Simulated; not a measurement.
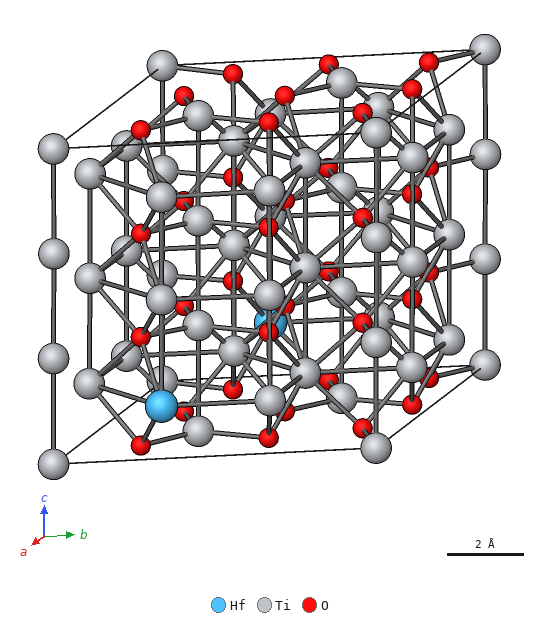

*The structure as given in the input (ball-and-stick view of the cell of the calculation, seen slightly off an axis). An atom can appear more than once, as a periodic image.*

# Single-point calculation of HfTi26O27 (part 1 of 3)

The run: single-point calculation of HfTi26O27 (defect cell, 54 atoms in the cell). Method and program: DFT PBE, scalar-relativistic, plane waves, PAW, spin-polarised.

The structure derives from a Materials Project entry.

### The input
```yaml
crystal:
  lattice:
    - [7.483632, 4.320677, 0.0]
    - [-7.483632, 4.320677, 0.0]
    - [0.0, 0.0, 8.61994]
  atoms:
    - { symbol: Hf, position: [-0.0001564499, 0.3332321021, 0.1666457465], spin: 0.2 }
    - { symbol: Ti, position: [-2.84146e-05, 0.3332075572, 0.5040464147] }
    - { symbol: Ti, position: [5.5444e-06, 0.333333, 0.8292787195] }
    - { symbol: Ti, position: [0.3332919044, -3.23868e-05, 0.1666445892] }
    - { symbol: Ti, position: [0.3332885132, -1.10833e-05, 0.5002635932] }
    - { symbol: Ti, position: [0.3333282419, -2.36911e-05, 0.8329660793] }
    - { symbol: Ti, position: [0.6666378539, 0.6665385427, 0.1666719496] }
    - { symbol: Ti, position: [0.6665761145, 0.6665790487, 0.500342839] }
    - { symbol: Ti, position: [0.6665940384, 0.6666233851, 0.8330109484] }
    - { symbol: Ti, position: [-0.0015037935, 0.6694503322, 0.1666332607] }
    - { symbol: Ti, position: [0.0002576501, 0.6679834116, 0.5011221858] }
    - { symbol: Ti, position: [0.0002689239, 0.668029453, 0.8321301564] }
    - { symbol: Ti, position: [0.3374160134, 0.3346911056, 0.1666699633] }
    - { symbol: Ti, position: [0.3343918245, 0.333009576, 0.5011403937] }
    - { symbol: Ti, position: [0.334363663, 0.3329952961, 0.8322267999] }
    - { symbol: Ti, position: [0.6637168336, -0.0044774679, 0.1666837614] }
    - { symbol: Ti, position: [0.6652125245, -0.0012270301, 0.5011635402] }
    - { symbol: Ti, position: [0.6652526925, -0.0011516868, 0.8321685244] }
    - { symbol: Ti, position: [-0.0012202391, -0.0019880918, -0.0009159867] }
    - { symbol: Ti, position: [-0.0011622307, -0.0019666879, 0.3345144485] }
    - { symbol: Ti, position: [-0.0009690165, -0.0006863912, 0.6667457392] }
    - { symbol: Ti, position: [0.3351890906, 0.6673670667, -0.0010402117] }
    - { symbol: Ti, position: [0.3351454957, 0.6673196425, 0.3343606043] }
    - { symbol: Ti, position: [0.3338718373, 0.6662318306, 0.6666014678] }
    - { symbol: Ti, position: [0.6658782584, 0.3344728735, -0.0010525384] }
    - { symbol: Ti, position: [0.6658399172, 0.3344025029, 0.3343321923] }
    - { symbol: Ti, position: [0.6669252044, 0.3342189311, 0.6666532114] }
    - { symbol: O, position: [0.0712031267, 0.5381193087, -0.0053805443], spin: 0.2 }
    - { symbol: O, position: [0.0712161232, 0.5380571903, 0.3386839574], spin: 0.2 }
    - { symbol: O, position: [0.0711444254, 0.5365011437, 0.6666666217] }
    - { symbol: O, position: [0.4040144155, 0.2015162971, -0.000555625] }
    - { symbol: O, position: [0.4039640876, 0.2014840102, 0.3338530445] }
    - { symbol: O, position: [0.4044238851, 0.2016852294, 0.6666264958] }
    - { symbol: O, position: [0.7358956574, 0.8675686744, -0.0006074886] }
    - { symbol: O, position: [0.7358831027, 0.8675452458, 0.3339802014] }
    - { symbol: O, position: [0.7360363517, 0.8678637981, 0.6666986479] }
    - { symbol: O, position: [0.1317149463, 0.869090747, -0.0005865679] }
    - { symbol: O, position: [0.1317507881, 0.8690384104, 0.3338382368] }
    - { symbol: O, position: [0.1315510712, 0.8693004143, 0.666626921] }
    - { symbol: O, position: [0.4657008403, 0.5349361497, -0.0006387121] }
    - { symbol: O, position: [0.4657272497, 0.5349816259, 0.3339716051] }
    - { symbol: O, position: [0.4653704344, 0.534781195, 0.6667006275] }
    - { symbol: O, position: [0.7952347661, 0.1998318678, -0.0054597892], spin: 0.2 }
    - { symbol: O, position: [0.7952867525, 0.1998129375, 0.3388207535], spin: 0.2 }
    - { symbol: O, position: [0.7966531368, 0.2012190619, 0.6666000047] }
    - { symbol: O, position: [0.1335435578, 0.2620424783, -0.0053345113], spin: 0.2 }
    - { symbol: O, position: [0.1335686219, 0.2620405824, 0.3385272688], spin: 0.2 }
    - { symbol: O, position: [0.1320487339, 0.2620688488, 0.6666860602] }
    - { symbol: O, position: [0.4641799815, 0.9292618162, -0.0005873817] }
    - { symbol: O, position: [0.4641875591, 0.9292412888, 0.3338721574] }
    - { symbol: O, position: [0.4639152432, 0.9287452763, 0.6666426649] }
    - { symbol: O, position: [0.7983092778, 0.5974146749, -0.0006981641] }
    - { symbol: O, position: [0.7982740276, 0.5973265064, 0.3339814041] }
    - { symbol: O, position: [0.7984495705, 0.5971849684, 0.6666453901] }
magnetization:
  spin_polarized: true
basis:
  ecutwfc: 420
  fft_grid_basis: typed
kpoints:
  mp_grid: { grid: [3, 3, 2] }
hamiltonian:
  xc: pbe
  pseudopotentials: { kind: paw }
scf:
  occupations: { method: gaussian, width: 0.05 }
output:
  forces: true
  stress: false
  eigenvalues: true
  bader: true
  write_density: true
  volumetric_format: npy
  populations: true
```

Machine: 8 threads of Arm Neoverse V1, 24 GiB of memory available, shared host.

Launched with:
```bash
dft run input.yaml --threads 8 --pin off --max-ram 16384MiB --backend cpu --events-out ev --progress --plain --runs-dir out
```

### What the program printed
```
Engine: dft, aarch64-unknown-linux-gnu
Pseudopotentials: kind: paw
Pseudopotential: Hf, paw, valence charge 26, recommended cutoff 420 eV (normal), Hf.paw
Pseudopotential: Ti, paw, valence charge 12, recommended cutoff 420 eV (normal), Ti.paw
Pseudopotential: O, paw, valence charge 6, recommended cutoff 420 eV (normal), O.paw
Functional definition: PBE
  parameter kappa = 0.804
  parameter beta = 0.06672455060314922
  exchange = pbe_x(kappa = kappa, mu = beta*pi^2/3)
  correlation = pbe_c(beta = beta)
Crystal: 54 atoms, lattice volume = 557.440 Å³
Basis set: ecut = 420 eV, 10907 PW (Γ), exchange–correlation on 120×120×120 points (8 copies of the dense FFT grid, shifted against one another)
Bands: 305, of which v1, the nominal top of the filled ones, is band 250 counted from 1 (249 counted from 0)
Symmetry: 1 space group operations
Space group: P1 (ITA 1), of the structure as read, at distance tolerance 8.2e-5 Å
Magnetic group: BNS 1.1 (UNI 1), of the structure as read, at distance tolerance 8.2e-5 Å
k-points: 10 of 18 (time reversal used)
Non-local potential: Hf, projectors of the file, l = 0: 3, l = 1: 2, l = 2: 2, l = 3: 3
Non-local potential: Ti, projectors of the file, l = 0: 3, l = 1: 2, l = 2: 3, l = 3: 1
Non-local potential: O, projectors of the file, l = 0: 2, l = 1: 2, l = 2: 1
PAW form: soft (Blöchl's): semilocal exchange-correlation on the pseudo side does not see the compensation charge
PAW one-centre angular grid: Hf, 590 points (default); XC on 64 Gauss nodes
PAW one-centre angular grid: Ti, 590 points (default); XC on 64 Gauss nodes
PAW one-centre angular grid: O, 110 points (default); XC on 64 Gauss nodes
Initial density: superposition of atomic densities (chi_scale 0.1, normalization cell, long waves kept (reshape's long-wave potential 0.33 eV rms))
Starting moments: Σ|m| = 1.4 μB on 7 of 54 sites
Initial wavefunctions: pseudopotential atomic-orbital guess
Functional: x = pbe(κ = 0.804, μ = 0.2195149727645171), c = pbe(β = 0.06672455060314922)
SCF iter   1: F=—  HF=-96111.680408 eV  |F-HF|=—  |Δ(HF+E_count)|=         —  Δρ=6.37e-2 (↑6.37e-2 ↓6.10e-2)  dr2=1.61e2  dr2_m=1.65e-1  M=0.018 μB ∫|m|=0.222 μB  β_m=0.30  ethr=3.10e-3  ⟨swp⟩=5.1  Hψ=20706  notcnv=0
Mixer restart at iter 1: flushing history
preconditioner: auto → Resta (q_TF=auto, 2.679 Å⁻¹)  ε∞=8.7  [insulator: Δε(μ)=0.066 eV  Ē_g=9.567 eV  σ=0.050 eV  W_gap=0.62  n_scr=198 (ndim 8)  ℏωp=26.5 eV  f_vac=0.000  D(μ)=10.20/eV (n_scr^D=58)  ε∞_Penn≈8.7]
spin=Collinear: Resta preconditioning applied to the charge; magnetization (m = ρ↑ − ρ↓) channel mixes plain (no charge-response kernel on spin).
SCF iter   2: F=—  HF=-96096.379287 eV  |F-HF|=—  |Δ(HF+E_count)|=    1.53e1  Δρ=3.07e-2 (↑3.07e-2 ↓3.02e-2)  dr2=2.59e1  dr2_m=8.98e-2  M=0.010 μB ∫|m|=0.186 μB  β_m=0.29  ethr=3.10e-3  ⟨swp⟩=3.6  Hψ=13584  notcnv=0  defer=904
preconditioner: auto → Kerker (q_TF=auto, 2.679 Å⁻¹)  [metal: Δε(μ)=0.043 eV  Ē_g=9.932 eV  σ=0.050 eV  W_gap=0.42  n_scr=198 (ndim 8)  ℏωp=26.5 eV  f_vac=0.000  D(μ)=11.00/eV (n_scr^D=70)]
spin=Collinear: Kerker preconditioning applied to the charge; magnetization (m = ρ↑ − ρ↓) channel mixes plain (no charge-response kernel on spin).
SCF iter   3: F=—  HF=-96097.947662 eV  |F-HF|=—  |Δ(HF+E_count)|=    1.57e0  Δρ=1.66e-2 (↑1.62e-2 ↓1.66e-2)  dr2=1.01e1  dr2_m=5.44e-2  M=0.008 μB ∫|m|=0.142 μB  β_m=0.43  ethr=3.10e-3  ⟨swp⟩=3.1  Hψ=7483  notcnv=0  defer=822
SCF iter   4: F=—  HF=-96103.410021 eV  |F-HF|=—  |Δ(HF+E_count)|=    5.46e0  Δρ=9.60e-3 (↑9.15e-3 ↓9.60e-3)  dr2=4.23e0  dr2_m=1.19e-2  M=0.001 μB ∫|m|=0.083 μB  β_m=0.49  ethr=2.03e-3  ⟨swp⟩=2.1  Hψ=8552  notcnv=0  defer=822
SCF iter   5: F=—  HF=-96104.449970 eV  |F-HF|=—  |Δ(HF+E_count)|=    1.04e0  Δρ=4.71e-3 (↑4.71e-3 ↓4.59e-3)  dr2=9.70e-1  dr2_m=1.94e-4  M=-0.004 μB ∫|m|=0.028 μB  β_m=0.51  ethr=8.46e-4  ⟨swp⟩=3.3  Hψ=12487  notcnv=0  defer=796
SCF iter   6: F=—  HF=-96104.469773 eV  |F-HF|=—  |Δ(HF+E_count)|=   1.98e-2  Δρ=3.12e-3 (↑3.12e-3 ↓3.08e-3)  dr2=2.97e-1  dr2_m=2.85e-5  M=-0.003 μB ∫|m|=0.014 μB  β_m=0.57  ethr=1.94e-4  ⟨swp⟩=2.4  Hψ=11415  notcnv=0  defer=796
SCF iter   7: F=—  HF=-96104.526506 eV  |F-HF|=—  |Δ(HF+E_count)|=   5.67e-2  Δρ=1.59e-3 (↑1.59e-3 ↓1.58e-3)  dr2=9.85e-2  dr2_m=2.95e-6  M=-0.002 μB ∫|m|=0.007 μB  β_m=0.56  ethr=5.94e-5  ⟨swp⟩=2.0  Hψ=11404  notcnv=0  defer=796
SCF iter   8: F=—  HF=-96104.510086 eV  |F-HF|=—  |Δ(HF+E_count)|=   1.64e-2  Δρ=6.91e-4 (↑6.89e-4 ↓6.91e-4)  dr2=2.00e-2  dr2_m=3.94e-7  M=-0.000 μB ∫|m|=0.003 μB  β_m=0.55  ethr=1.97e-5  ⟨swp⟩=2.0  Hψ=8704  notcnv=0  defer=796
SCF iter   9: F=—  HF=-96104.510776 eV  |F-HF|=—  |Δ(HF+E_count)|=   6.89e-4  Δρ=3.02e-4 (↑2.96e-4 ↓3.02e-4)  dr2=2.19e-3  dr2_m=1.53e-6  M=-0.000 μB ∫|m|=0.003 μB  β_m=0.73  ethr=4.01e-6  ⟨swp⟩=2.0  Hψ=11104  notcnv=0  defer=796
SCF iter  10: F=—  HF=-96104.514350 eV  |F-HF|=—  |Δ(HF+E_count)|=   3.57e-3  Δρ=2.69e-4 (↑2.69e-4 ↓2.67e-4)  dr2=3.06e-3  dr2_m=4.29e-7  M=-0.000 μB ∫|m|=0.001 μB  β_m=0.72  ethr=4.37e-7  ⟨swp⟩=2.0  Hψ=11120  notcnv=0  defer=796
SCF iter  11: F=—  HF=-96104.514381 eV  |F-HF|=—  |Δ(HF+E_count)|=   3.12e-5  Δρ=1.91e-4 (↑1.90e-4 ↓1.91e-4)  dr2=1.34e-3  dr2_m=3.90e-7  M=-0.000 μB ∫|m|=0.001 μB  β_m=0.62  ethr=4.37e-7  ⟨swp⟩=2.0  Hψ=9324  notcnv=0  defer=796
SCF iter  12: F=—  HF=-96104.514210 eV  |F-HF|=—  |Δ(HF+E_count)|=   1.71e-4  Δρ=6.54e-5 (↑6.47e-5 ↓6.54e-5)  dr2=1.63e-4  dr2_m=2.37e-7  M=-0.000 μB ∫|m|=0.001 μB  β_m=0.65  ethr=2.69e-7  ⟨swp⟩=2.0  Hψ=11104  notcnv=0  defer=796
SCF iter  13: F=—  HF=-96104.514263 eV  |F-HF|=—  |Δ(HF+E_count)|=   5.35e-5  Δρ=3.38e-5 (↑3.27e-5 ↓3.38e-5)  dr2=4.29e-5  dr2_m=5.40e-8  M=-0.000 μB ∫|m|=0.000 μB  β_m=0.68  ethr=3.26e-8  ⟨swp⟩=2.0  Hψ=11102  notcnv=0  defer=796
SCF iter  14: F=—  HF=-96104.514734 eV  |F-HF|=—  |Δ(HF+E_count)|=   4.71e-4  Δρ=2.79e-5 (↑2.79e-5 ↓2.79e-5)  dr2=3.22e-5  dr2_m=1.27e-8  M=0.000 μB ∫|m|=0.000 μB  β_m=0.63  ethr=8.59e-9  ⟨swp⟩=2.0  Hψ=11118  notcnv=0  defer=796
SCF iter  15: F=—  HF=-96104.514733 eV  |F-HF|=—  |Δ(HF+E_count)|=   1.48e-6  Δρ=1.83e-5 (↑1.83e-5 ↓1.81e-5)  dr2=1.34e-5  dr2_m=4.51e-9  M=0.000 μB ∫|m|=0.000 μB  β_m=0.60  ethr=6.45e-9  ⟨swp⟩=2.0  Hψ=11112  notcnv=0  defer=796
SCF iter  16: F=—  HF=-96104.514732 eV  |F-HF|=—  |Δ(HF+E_count)|=   6.01e-7  Δρ=1.19e-5 (↑1.17e-5 ↓1.19e-5)  dr2=4.97e-6  dr2_m=6.16e-10  M=0.000 μB ∫|m|=0.000 μB  β_m=0.54  ethr=2.69e-9  ⟨swp⟩=2.0  Hψ=6652  notcnv=0  defer=796
SCF iter  17: F=—  HF=-96104.514732 eV  |F-HF|=—  |Δ(HF+E_count)|=   1.75e-7  Δρ=6.49e-6 (↑6.49e-6 ↓6.39e-6)  dr2=1.73e-6  dr2_m=6.06e-11  M=0.000 μB ∫|m|=0.000 μB  β_m=0.48  ethr=9.93e-10  ⟨swp⟩=2.0  Hψ=7978  notcnv=0  defer=796
SCF iter  18: F=—  HF=-96104.514732 eV  |F-HF|=—  |Δ(HF+E_count)|=   6.04e-8  Δρ=2.45e-6 (↑2.45e-6 ↓2.43e-6)  dr2=3.74e-7  dr2_m=3.10e-11  M=0.000 μB ∫|m|=0.000 μB  β_m=0.50  ethr=3.47e-10  ⟨swp⟩=2.0  Hψ=8408  notcnv=0  defer=796
SCF iter  19: F=-96104.514732 eV  HF=-96104.514732 eV  |F-HF|=4.66e-8  |Δ(HF+E_count)|=   3.97e-8  Δρ=1.45e-6 (↑1.45e-6 ↓1.45e-6)  dr2=7.68e-8  dr2_m=2.21e-11  M=0.000 μB ∫|m|=0.000 μB  ethr=2.00e-11  ⟨swp⟩=12.2  Hψ=32153  notcnv=0
SCF 1 converged in 19 iterations: F = -96104.514732 eV  dr2 = 7.68e-8
  greatest PAW one-centre occupation: 0.999 electrons in one spin orbital (limit 2), on the Ti atom at site 16 (counted from 0), in its partial waves of l = 0
```

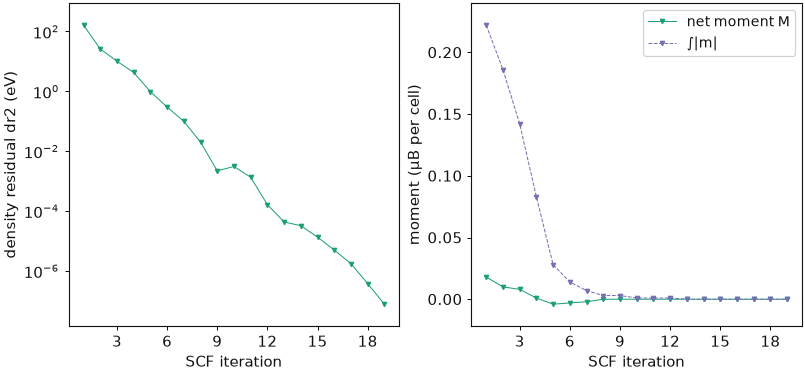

*Convergence of the self-consistent field: density residual dr2 and magnetic moment against the SCF iteration.*

The residual falls almost steadily, with no more than small rises. The net moment stays at 0.0 μB per cell, and ∫|m| falls to zero.

```
WARN: the starting moments were not kept: the SCF closed with an absolute magnetisation of 2.5e-5 μB, where they sum to 1.4 μB in size (7 sites). That is at most 0.1 of that sum. Measured as dr2_m measures the in/out step, that magnetisation stands 1.3e-11 eV from none, at or under the dr2_threshold of 1.0e-7 eV: it is no larger than a step whose dr2_m would equal this threshold. The system may hold no moment; this SCF shows only that its start led to no more than that. To try another start: raise the starting moments (crystal.atoms[].spin, magnetization.per_species, magnetization.initial_magnetization, or on a non-collinear deck that types none of these the spinor_matrix: blocks that start its atoms; where the total moment is fixed, keep their sum and leave initial_magnetization as it is; typed ones take the place of any that the run laid by itself, positive ones on a crystal's lanthanoids without a Hubbard term where scf.initial_density.shell_occupations: [] is typed) or, if the notice of its spin-set hold's release reads "site moments contracting" or "site moments show no strong build", lengthen the hold (scf.mixing.spin_hold: { on: { confirm: 4 } }). Each may lead to a state that holds a moment. A second SCF, from the converged charge density, with the starting moments and any scf.initial_density.shell_occupations laid on it anew, would have followed, and was not run: the deck does not ask for one (magnetization.retry_lost_moments is false, the default). To let it run, set magnetization.retry_lost_moments: true and run the deck again, where that key's refused combinations let it; where memory then withholds it, that run's warning says so.
SCF converged after 19 iterations
Magnetization: 0.0000 μB (250.0000 up, 250.0000 down)
Absolute magnetization: 0.0000 μB (∫|ρ↑−ρ↓|, with the PAW one-centre terms)
Spin contamination: 0.0000 ħ² per cell (⟨S²⟩ above its minimum at these occupations)
Per-site moments (μB) at R_I (Å): [(4.8103261408136795e-8, 0.8864162731589947), (-3.7764008680329903e-7, 0.8600603121964994), (-3.6887510149216767e-7, 0.8599136922785013), (1.178287309222431e-6, 0.8671632677602985), (-6.456894426410118e-7, 0.8651670403440747), (-6.55511055520902e-7, 0.8653317224549327), (1.1774760330035443e-6, 0.8664376834869993), (-5.05425210318419e-7, 0.8641340440042002), (-5.139987395089358e-7, 0.8641416897521361), (-9.677758425814215e-7, 0.8636576713904178), (6.142316632805915e-7, 0.8539395199564064), (6.156970543464268e-7, 0.8539737215333598), (-9.710343363322338e-7, 0.8637735447280822), (6.049899685155204e-7, 0.8542044160261009), (6.278036243633405e-7, 0.8537841633932901), (-9.59742086083087e-7, 0.8633693328094274), (6.147522031334781e-7, 0.8540891710675244), (6.198333954120908e-7, 0.8540040153112995), (1.7347954600945277e-7, 0.8083825764923817), (2.069110408597365e-7, 0.8085430109198863), (-2.213755780752245e-7, 0.8104521956956445), (1.8082268827288967e-7, 0.8085003095480757), (2.0957686111156392e-7, 0.8085824501590967), (-2.225408426771392e-7, 0.8103900955027905), (1.8398468244013134e-7, 0.8084073650565641), (1.963310993802168e-7, 0.8084428435165502), (-2.2227360681243345e-7, 0.8103540188721448), (3.629002000239337e-7, 0.8151290635903764), (3.6028468648523304e-7, 0.8149514432459676), (-7.572674976831741e-9, 0.8110599766844977), (-4.166959660924377e-8, 0.8084073650565641), (-4.2098970509402454e-8, 0.8084428435165502), (2.291516870953813e-9, 0.8103540188721448), (-4.814096651504146e-8, 0.8115313127219101), (-5.029944274182149e-8, 0.8117504715687621), (-6.514323627220457e-9, 0.8118639969877799), (-4.1341277795800515e-8, 0.8083825764923817), (-4.2173166401578615e-8, 0.8085430109198863), (-2.2825946607962227e-9, 0.8104521956956445), (-4.702809965869807e-8, 0.8117120011320202), (-5.040688841362257e-8, 0.8116400730312407), (-4.219592217243869e-9, 0.8117238891124383), (3.606874972544831e-7, 0.8151649167873535), (3.588835324196222e-7, 0.8152876603610986), (-1.0910601747352195e-8, 0.8110612371360567), (3.6053367091754297e-7, 0.8152721796975607), (3.5826398825366513e-7, 0.8151728368351991), (-9.314719474025661e-9, 0.8111460568610408), (-4.203199341302414e-8, 0.8085003095480757), (-4.453130766473591e-8, 0.8085824501590967), (-1.4637256745583459e-9, 0.8103900955027905), (-4.879433613311444e-8, 0.8117090677240079), (-4.979629676042759e-8, 0.8116542878346349), (-5.468496213207636e-9, 0.8117757047492512)]
Free energy (F): -96104.514732 eV
Harris-Foulkes:  -96104.514732 eV  (|F-HF|=4.66e-8)
Internal energy: -96104.499762 eV  (E = F + TS)
E sigma→0 (E₀):  -96104.507247 eV
Entropy (-TS):   -0.014970 eV (-0.277 meV/atom)
Fermi energy:    16.530488 eV
--- Per-component energies (eV) ---
  E_band       = -3039.568359
  E_kinetic    = 12344.186264
  E_local      = -32307.690987  (includes V_loc(G=0)·N_el)
  E_nonlocal   = 246.016087
  E_hartree    = 13349.645163
  E_xc         = -4867.870787
  E_vxc        = -6038.411825  (∫ρ·V_xc dr)
  E_paw        = -38436.831033  (= ΣΔE_a)
  E_vpaw       = -3983.017604  (= ΣTr[D̂ρ^β])
  E_aug_tail   = 0.069206  (compensation charges beyond the density's cutoff)
  E_ewald      = -46432.023675
  E_smearing   = -0.014970  (= −TS)
  E_closure    = -0.000000  (closes the sum)
  Σ components = -96104.514732   (vs F -96104.514732, Δ=0.00e0)
```

Time and hardware: the run behind this (54 atoms in its input) needed 5.9 min on 8 threads of Arm Neoverse V1. The machine was shared, so the time is rough. The program was a development build.
